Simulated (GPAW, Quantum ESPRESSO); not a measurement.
# The K edge of Ga

Ga in the monoclinic space group P2₁/m; a = 2.778 Å, b = 3.282 Å, c = 4.210 Å and β = 108.6°. The nearest neighbours of the Ga atom in question are ten Ga at 2.71 to 3.28 Å. GPAW gave the spectrum, with LDA and dipole transitions into the empty bands. One of the 12 atoms of the repeated cell carries a core hole, and the excited electron sits in the lowest empty state. The lines are broadened by a Gaussian of 1.82 eV full width that widens to 3.5 eV at 25 eV.

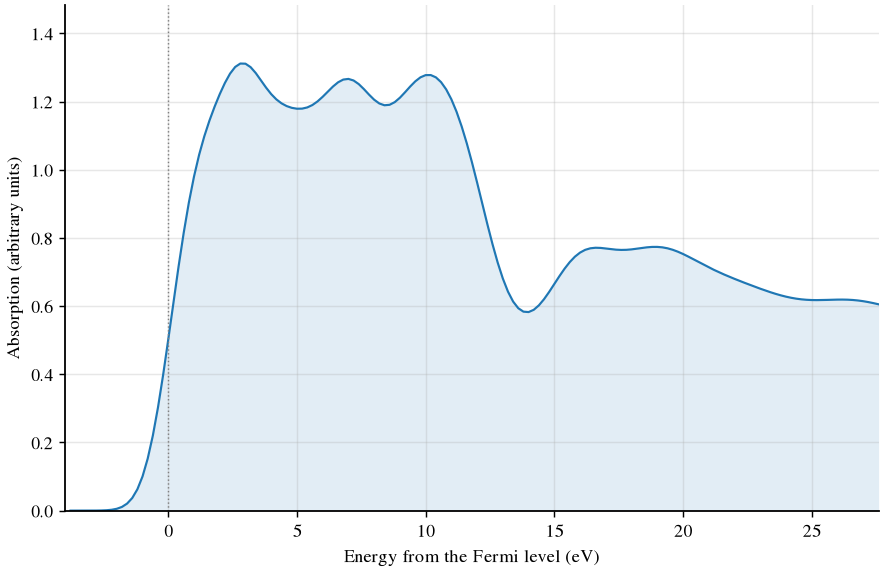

## Questions

1. At what energy does the curve first reach half of its greatest height?
2. Which states does this edge probe?

## Answers

1. At about 0.3 eV.
2. The curve maps the empty p states around the Ga atom, as the electron comes from a 1s level.

The cell is small for a core hole: its images are 6.6 Å away. This is not the usual form of Ga, which has the space group Cmce.

Values given without a source come from calculations.

Wall times of the underlying runs (LDA, Ga), all on 4 MPI ranks of Arm Neoverse V2, shared host:

| program | run | atoms | k-mesh | cutoff | spectrum's k-mesh | empty bands | core hole | wall time |
| --- | --- | --- | --- | --- | --- | --- | --- | --- |
| Quantum ESPRESSO's pw.x | SCF | 2 | 10×8×7 | 62 Ry | – | – | – | 15 s |
| GPAW | core-level spectrum | 12 | 3×3×3 | 500 eV | 4×4×4 | 133 | XCH | – |

[This study's Quantum ESPRESSO runs used version 7.5.]
